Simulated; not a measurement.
# Screened interactions in CrOBr (Pmmn), part 2 of 2

Wanted: the parameters of a Hubbard-Kanamori model for CrOBr (Pmmn).

Non-magnetic PBEsol, then constrained RPA, plane waves, PAW.

So far: Starting point; PBEsol bands and orbital weights.

## (3) Constrained RPA: Cr d, bands v3 to c7, 6×4×2 mesh, medium accuracy

Constrained RPA screens the interaction with every transition except those inside the target bands, which a later many-body model would treat itself.

This step: constrained RPA on PBEsol, plane waves, PAW.

input.yaml reads:

```yaml
crystal:
  lattice:
    - [0.0, 0.0, 3.232]
    - [0.0, -3.863, 0.0]
    - [8.36, 0.0, 0.0]
  atoms:
    - { symbol: Cr, position: [0.5, 0.5, 0.102] }
    - { symbol: Cr, position: [0.0, 0.0, 0.898] }
    - { symbol: Br, position: [0.0, 0.5, 0.32] }
    - { symbol: Br, position: [0.5, 0.0, 0.68] }
    - { symbol: O, position: [0.0, 0.5, 0.965] }
    - { symbol: O, position: [0.5, 0.0, 0.035] }
kpoints:
  mp_grid: { grid: [8, 6, 4] }
hamiltonian:
  xc: pbesol
scf:
  occupations: { method: gaussian, width: 0.08 }
  n_extra_bands: 24
  max_iter: 150
  lower_state_search: "off"
output:
  crpa:
    kmesh: [6, 4, 2]
    target_bands: [v3, c7]
    projections: [{ species: Cr, l: d, shell: 3 }]
  local_orbitals:
    kmesh: [12, 8, 4]
    orbitals: [{ species: Cr, l: d, shell: 3 }]
    window: { bands: [v3, c7] }
    seedname: lo
```

Run with:

```console
$ dft run input.yaml --threads 4 --pin off --max-ram 9216MiB --backend cpu --events-out ev --progress --plain --runs-dir out
```

Numbers of over 12 decimals in the logs are rounded to 6 here.

Log:

```text
[...]
Crystal: 6 atoms, lattice volume = 104.376 Å³
Basis set: ecut = 420 eV, 2061 PW (Γ)
Bands: 51, of which v1, the nominal top of the filled ones, is band 27 counted from 1 (26 counted from 0)
Symmetry: 8 space group operations
[...]
k-points: 60 of 192
[...]
SCF iter   1: F=—  HF=-13293.393872 eV  |F-HF|=—  |Δ(HF+E_count)|=         —  Δρ=9.64e-3  dr2=6.51e-2  ethr=1.77e-3  ⟨swp⟩=6.3  Hψ=13944  notcnv=0  defer=508
[...]
SCF iter  11: F=-13293.382887 eV  HF=-13293.382887 eV  |F-HF|=7.86e-9  |Δ(HF+E_count)|=   6.58e-9  Δρ=2.47e-6  dr2=1.12e-8  ethr=1.85e-10  ⟨swp⟩=11.1  Hψ=14204  notcnv=0
SCF 1 converged in 11 iterations: F = -13293.382887 eV  dr2 = 1.12e-8
[...]
NSCF: frozen V_eff on 109 k-points
[...]
cRPA screening: q 1/48
cRPA screening: q 2/48
cRPA screening: q 3/48
cRPA screening: q 5/48 (q-point 4)
cRPA screening: q 7/48 (q-point 5)
cRPA screening: q 8/48 (q-point 6)
cRPA screening: q 9/48
cRPA screening: q 11/48 (q-point 10)
cRPA screening: q 13/48 (q-point 11)
cRPA screening: q 15/48 (q-point 12)
cRPA screening: q 17/48 (q-point 13)
cRPA screening: q 19/48 (q-point 14)
cRPA screening: q 21/48 (q-point 15)
cRPA screening: q 23/48 (q-point 16)
cRPA screening: q 25/48 (q-point 17)
cRPA screening: q 27/48 (q-point 18)
cRPA screening: q 29/48 (q-point 19)
cRPA screening: q 31/48 (q-point 20)
cRPA screening: q 33/48 (q-point 21)
cRPA screening: q 35/48 (q-point 22)
cRPA screening: q 37/48 (q-point 23)
cRPA screening: q 39/48 (q-point 24)
cRPA screening: q 41/48 (q-point 25)
cRPA screening: q 42/48 (q-point 26)
cRPA screening: q 43/48 (q-point 27)
cRPA screening: q 45/48 (q-point 28)
cRPA screening: q 47/48 (q-point 29)
cRPA screening: q 48/48 (q-point 30)
SCF converged after 11 iterations
Free energy (F): -13293.382887 eV
[...]
Internal energy: -13293.319983 eV  (E = F + TS)
E sigma→0 (E₀):  -13293.351435 eV
Entropy (-TS):   -0.062904 eV (-10.484 meV/atom)
Fermi energy:    7.782522 eV
[...]
--- Band table (eV; the first three rows and the last of 60) ---
  k-point 0: bands = [... 23 lower, 5.7638, 6.8252, 7.3617, 7.6667, 7.7595, 8.3315, 8.7035, 8.9632, ... 20 higher]
  k-point 1: bands = [... 23 lower, 5.7111, 6.8253, 7.3618, 7.6728, 7.7595, 8.2754, 8.7588, 8.9226, ... 20 higher]
  k-point 2: bands = [... 23 lower, 5.6405, 6.8253, 7.3619, 7.6787, 7.7594, 8.2297, 8.8037, 8.8911, ... 20 higher]
  k-point 59: bands = [... 23 lower, 4.3653, 7.3675, 7.3675, 7.6871, 7.6871, 8.1117, 8.1117, 9.4994, ... 20 higher]
--- cRPA (band scheme, projected local orbitals): target bands 25..34 (1-based), 10 Wannier function(s), 6×4×2 mesh, 68 bands' worth read of 73 solved, ecut_chi 136.0 eV, v(q+G=0) probe_charge, pair densities all_electron ---
  χ-basis size per q: N_G = 364..392
  window electrons = 6.0000, filled by tetrahedron_uncorrected; constrained ε̄⁻¹(q = 0, 0) head = 0.234833; min gauge Gram eig = 0.5739
  Kanamori averages over each shell's own Wannier functions (sites counted from 0, functions from 1):
  Each shell's averages of U are screened by what lies outside the whole window alone: parameters of one model of all the shells.
    Site 0, 3D, 5 of 5 d orbitals (Wannier functions 1, 2, 3, 4, 5; wannier90's mr 1, 2, 3, 4, 5):
      screened: U = 3.8639 eV, U' = 2.9849 eV, J = 0.4289 eV
      screened, to within: U = 8.0e-3 eV, U' = 8.0e-3 eV, J = 5.7e-4 eV
      bare: V = 17.0389 eV, V' = 15.8638 eV, J = 0.5634 eV
[...]
screened: U = 3.8639 eV, U' = 2.9849 eV, J = 0.4289 eV
      screened, to within: U = 8.0e-3 eV, U' = 8.0e-3 eV, J = 5.7e-4 eV
      bare: V = 17.0389 eV, V' = 15.8638 eV, J = 0.5634 eV
  Hermiticity witness max|P − P†| over intra, direct and exchange elements: 1.07e-14 eV (screened), 5.73e-17 eV (bare)
  Reality witness max|Im| over intra, direct and exchange elements: 2.20e-8 eV (screened), 3.06e-12 eV (bare)
```

The job ended after 14 min (4 threads of Intel Xeon Platinum 8259CL at 2.50GHz (Skylake/Cascade Lake), shared host; peak memory 0.95 GiB).

This step gave:

```yaml
u: 3.864 eV
u_prime_inter_orbital: 2.985 eV
j: 0.4289 eV
bare_v: 17.04 eV
bare_j: 0.5634 eV
stated_bound_on_u: 0.007911 eV
u_over_bare_v: 0.2268
electrons_in_the_window: 6.000
head_of_the_constrained_inverse_dielectric_matrix: 0.2348
least_eigenvalue_of_the_projection_s_overlap: 0.5739
target_functions: 10
bands_in_the_sums: 68
r_m_s_miss_of_the_model_bands: 3.53e-4 eV
width_of_the_target_bands: 3.452 eV
weight_of_the_projected_orbitals_in_the_window: 0.7758
```

On the Cr d shell, screening brings the on-site interaction from 17.0 eV down to U = 3.86 eV.

Kanamori averages over each shell's functions. Crpa shells, by row:

| site | element | shell | orbitals | U (eV) | U' (eV) | J (eV) | bare V (eV) | bare V' (eV) | bare J (eV) | bound on U (eV) |
| --- | --- | --- | --- | --- | --- | --- | --- | --- | --- | --- |
| 1 | Cr | 3D | 5 | 3.864 | 2.985 | 0.4289 | 17.04 | 15.86 | 0.5634 | 0.007911 |
| 2 | Cr | 3D | 5 | 3.864 | 2.985 | 0.4289 | 17.04 | 15.86 | 0.5634 | 0.007911 |

Density-density elements U_iijj, eV. U matrix, by row:

| orbital | Cr1 dz2 | Cr1 dxz | Cr1 dyz | Cr1 dx2-y2 | Cr1 dxy | Cr2 dz2 | Cr2 dxz | Cr2 dyz | Cr2 dx2-y2 | Cr2 dxy |
| --- | --- | --- | --- | --- | --- | --- | --- | --- | --- | --- |
| Cr1 dz2 | 3.919 | 2.991 | 3.257 | 2.852 | 2.901 | 0.53 | 0.547 | 0.53 | 0.531 | 0.536 |
| Cr1 dxz | 2.991 | 3.418 | 2.839 | 2.774 | 2.832 | 0.547 | 0.568 | 0.547 | 0.548 | 0.555 |
| Cr1 dyz | 3.257 | 2.839 | 4.094 | 3 | 3.08 | 0.53 | 0.547 | 0.53 | 0.531 | 0.536 |
| Cr1 dx2-y2 | 2.852 | 2.774 | 3 | 3.846 | 3.324 | 0.531 | 0.548 | 0.531 | 0.532 | 0.537 |
| Cr1 dxy | 2.901 | 2.832 | 3.08 | 3.324 | 4.042 | 0.536 | 0.555 | 0.536 | 0.537 | 0.542 |
| Cr2 dz2 | 0.53 | 0.547 | 0.53 | 0.531 | 0.536 | 3.919 | 2.991 | 3.257 | 2.852 | 2.901 |
| Cr2 dxz | 0.547 | 0.568 | 0.547 | 0.548 | 0.555 | 2.991 | 3.418 | 2.839 | 2.774 | 2.832 |
| Cr2 dyz | 0.53 | 0.547 | 0.53 | 0.531 | 0.536 | 3.257 | 2.839 | 4.094 | 3 | 3.08 |
| Cr2 dx2-y2 | 0.531 | 0.548 | 0.531 | 0.532 | 0.537 | 2.852 | 2.774 | 3 | 3.846 | 3.324 |
| Cr2 dxy | 0.536 | 0.555 | 0.536 | 0.537 | 0.542 | 2.901 | 2.832 | 3.08 | 3.324 | 4.042 |

Exchange elements U_ijji, eV. J matrix, by row:

| orbital | Cr1 dz2 | Cr1 dxz | Cr1 dyz | Cr1 dx2-y2 | Cr1 dxy | Cr2 dz2 | Cr2 dxz | Cr2 dyz | Cr2 dx2-y2 | Cr2 dxy |
| --- | --- | --- | --- | --- | --- | --- | --- | --- | --- | --- |
| Cr1 dz2 | - | 0.329 | 0.368 | 0.525 | 0.529 | 0 | 0 | 0 | 0 | 0 |
| Cr1 dxz | 0.329 | - | 0.423 | 0.422 | 0.416 | 0 | 0 | 0 | 0 | 0 |
| Cr1 dyz | 0.368 | 0.423 | - | 0.474 | 0.499 | 0 | 0 | 0 | 0 | 0 |
| Cr1 dx2-y2 | 0.525 | 0.422 | 0.474 | - | 0.305 | 0 | 0 | 0 | 0 | 0 |
| Cr1 dxy | 0.529 | 0.416 | 0.499 | 0.305 | - | 0 | 0 | 0 | 0 | 0 |
| Cr2 dz2 | 0 | 0 | 0 | 0 | 0 | - | 0.329 | 0.368 | 0.525 | 0.529 |
| Cr2 dxz | 0 | 0 | 0 | 0 | 0 | 0.329 | - | 0.423 | 0.422 | 0.416 |
| Cr2 dyz | 0 | 0 | 0 | 0 | 0 | 0.368 | 0.423 | - | 0.474 | 0.499 |
| Cr2 dx2-y2 | 0 | 0 | 0 | 0 | 0 | 0.525 | 0.422 | 0.474 | - | 0.305 |
| Cr2 dxy | 0 | 0 | 0 | 0 | 0 | 0.529 | 0.416 | 0.499 | 0.305 | - |

Projected local orbitals of the target window. The electronic bands at the labelled points (eV, zero at the Fermi level; # counts the bands kept):

| point | #1 | #2 | #3 | #4 | #5 | #6 | #7 |
| --- | --- | --- | --- | --- | --- | --- | --- |
| Γ | -0.96 | -0.42 | -0.12 | -0.02 | 0.55 | 0.92 | 1.18 |
| X | -0.04 | -0.04 | 0.02 | 0.02 | 0.25 | 0.25 | 1.32 |
| S | -0.40 | -0.40 | -0.15 | -0.15 | 0.40 | 0.40 | 1.73 |
| Y | -0.45 | -0.45 | 0.04 | 0.04 | 0.36 | 0.36 | 2.00 |
| Γ | -0.96 | -0.42 | -0.12 | -0.02 | 0.55 | 0.92 | 1.18 |
| Z | -0.96 | -0.42 | -0.10 | -0.02 | 0.45 | 1.02 | 1.11 |
| U | -0.08 | -0.08 | 0.01 | 0.01 | 0.26 | 0.26 | 1.21 |
| R | -0.41 | -0.41 | -0.10 | -0.10 | 0.33 | 0.33 | 1.72 |
| T | -0.46 | -0.46 | 0.04 | 0.04 | 0.28 | 0.28 | 1.88 |
| Z | -0.96 | -0.42 | -0.10 | -0.02 | 0.45 | 1.02 | 1.11 |
| jump to X | -0.04 | -0.04 | 0.02 | 0.02 | 0.25 | 0.25 | 1.32 |
| U | -0.08 | -0.08 | 0.01 | 0.01 | 0.26 | 0.26 | 1.21 |
| jump to Y | -0.45 | -0.45 | 0.04 | 0.04 | 0.36 | 0.36 | 2.00 |
| T | -0.46 | -0.46 | 0.04 | 0.04 | 0.28 | 0.28 | 1.88 |
| jump to S | -0.40 | -0.40 | -0.15 | -0.15 | 0.40 | 0.40 | 1.73 |
| R | -0.41 | -0.41 | -0.10 | -0.10 | 0.33 | 0.33 | 1.72 |

The same for Kohn-Sham, solved directly:

| point | #1 | #2 | #3 | #4 | #5 | #6 | #7 |
| --- | --- | --- | --- | --- | --- | --- | --- |
| Γ | -0.96 | -0.42 | -0.12 | -0.02 | 0.55 | 0.92 | 1.18 |
| X | -0.04 | -0.04 | 0.02 | 0.02 | 0.25 | 0.25 | 1.32 |
| S | -0.40 | -0.40 | -0.15 | -0.15 | 0.40 | 0.40 | 1.73 |
| Y | -0.45 | -0.45 | 0.04 | 0.04 | 0.36 | 0.36 | 2.00 |
| Γ | -0.96 | -0.42 | -0.12 | -0.02 | 0.55 | 0.92 | 1.18 |
| Z | -0.96 | -0.42 | -0.10 | -0.02 | 0.45 | 1.02 | 1.11 |
| U | -0.08 | -0.08 | 0.01 | 0.01 | 0.26 | 0.26 | 1.21 |
| R | -0.41 | -0.41 | -0.10 | -0.10 | 0.33 | 0.33 | 1.72 |
| T | -0.46 | -0.46 | 0.04 | 0.04 | 0.28 | 0.28 | 1.88 |
| Z | -0.96 | -0.42 | -0.10 | -0.02 | 0.45 | 1.02 | 1.11 |
| X | -0.04 | -0.04 | 0.02 | 0.02 | 0.25 | 0.25 | 1.32 |
| U | -0.08 | -0.08 | 0.01 | 0.01 | 0.26 | 0.26 | 1.21 |
| Y | -0.45 | -0.45 | 0.04 | 0.04 | 0.36 | 0.36 | 2.00 |
| T | -0.46 | -0.46 | 0.04 | 0.04 | 0.28 | 0.28 | 1.88 |

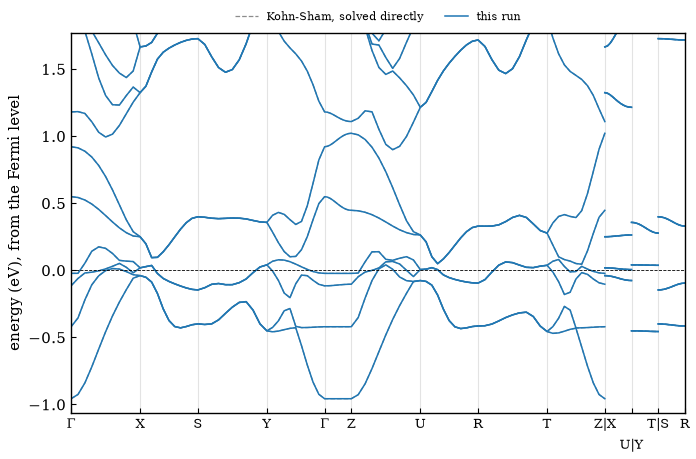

Electronic bands along the path; dashed: Kohn-Sham, solved directly.

Onsite levels, by row:

| orbital | level less Fermi level (eV) |
| --- | --- |
| Cr1 dz2 | 0.6983 |
| Cr1 dxz | 1.665 |
| Cr1 dyz | -0.0125 |
| Cr1 dx2-y2 | 1.136 |
| Cr1 dxy | 0.1823 |
| Cr2 dz2 | 0.6983 |
| Cr2 dxz | 1.665 |
| Cr2 dyz | -0.0125 |
| Cr2 dx2-y2 | 1.136 |
| Cr2 dxy | 0.1823 |

Largest distinct elements between sites. Hoppings, by row:

| from | to | cell | distance (Å) | t (eV) |
| --- | --- | --- | --- | --- |
| Cr2 dxy | Cr2 dx2-y2 | 0 1 0 | 3.863 | -0.2392 |
| Cr2 dxz | Cr2 dx2-y2 | -1 0 0 | 3.232 | 0.19 |
| Cr2 dx2-y2 | Cr2 dx2-y2 | -1 0 0 | 3.232 | -0.1886 |
| Cr2 dz2 | Cr2 dxy | 0 -1 0 | 3.863 | -0.1681 |
| Cr2 dz2 | Cr2 dz2 | 0 -1 0 | 3.863 | -0.1515 |
| Cr2 dxy | Cr2 dxy | 0 -1 0 | 3.863 | 0.1406 |
| Cr2 dyz | Cr1 dxz | 0 0 1 | 3.041 | -0.1386 |
| Cr1 dxy | Cr1 dxy | -1 0 0 | 3.232 | 0.1308 |
| Cr1 dz2 | Cr1 dz2 | 1 0 0 | 3.232 | 0.1283 |
| Cr2 dz2 | Cr2 dx2-y2 | 0 -1 0 | 3.863 | -0.124 |
| Cr1 dxz | Cr1 dxz | 2 0 0 | 6.464 | 0.1071 |
| Cr1 dyz | Cr1 dyz | 0 -1 0 | 3.863 | -0.1047 |

## (4) What came out

| Item | Value |
| --- | --- |
| Cr d | U 3.86 eV, U′ 2.98 eV, J 0.43 eV, bare V 17.0 eV |
| method | constrained RPA on non-magnetic PBEsol, 6×4×2 mesh, static; search for lower states off |

For Cr d, screening cuts the on-site interaction from 17.04 eV to 3.86 eV (23 %), while J goes only from 0.56 eV to 0.43 eV: the monopole is screened far more than the multipoles. U − 2J differs from U′ by +0.02 eV, so the Kanamori relation holds well. U is 1.1 times the width of the target bands. The parent state is non-magnetic and the interaction static (zero frequency); U depends on the window and the orbitals, so it belongs to this model alone. The bands cross the Fermi level under this constraint, which need not be the crystal's state: magnetic order, correlation or a lattice distortion may open a gap.

[Paths, hosts, dates, memory and timing lines, banners, echoed tables and standing remarks are left out of the program output.]

[Logs are printed without paths, hosts, clocks, repeated set-up lines and the standing remarks that a program may print on its own settings, such as how far it seeks lower states.]

[Runs of the session that timed out or met a known fault of the program may be left out.]

[Hosts, paths, dates, database ids (printed as entryN), source tags and the programs' standing remarks are cut or masked in the printed files.]
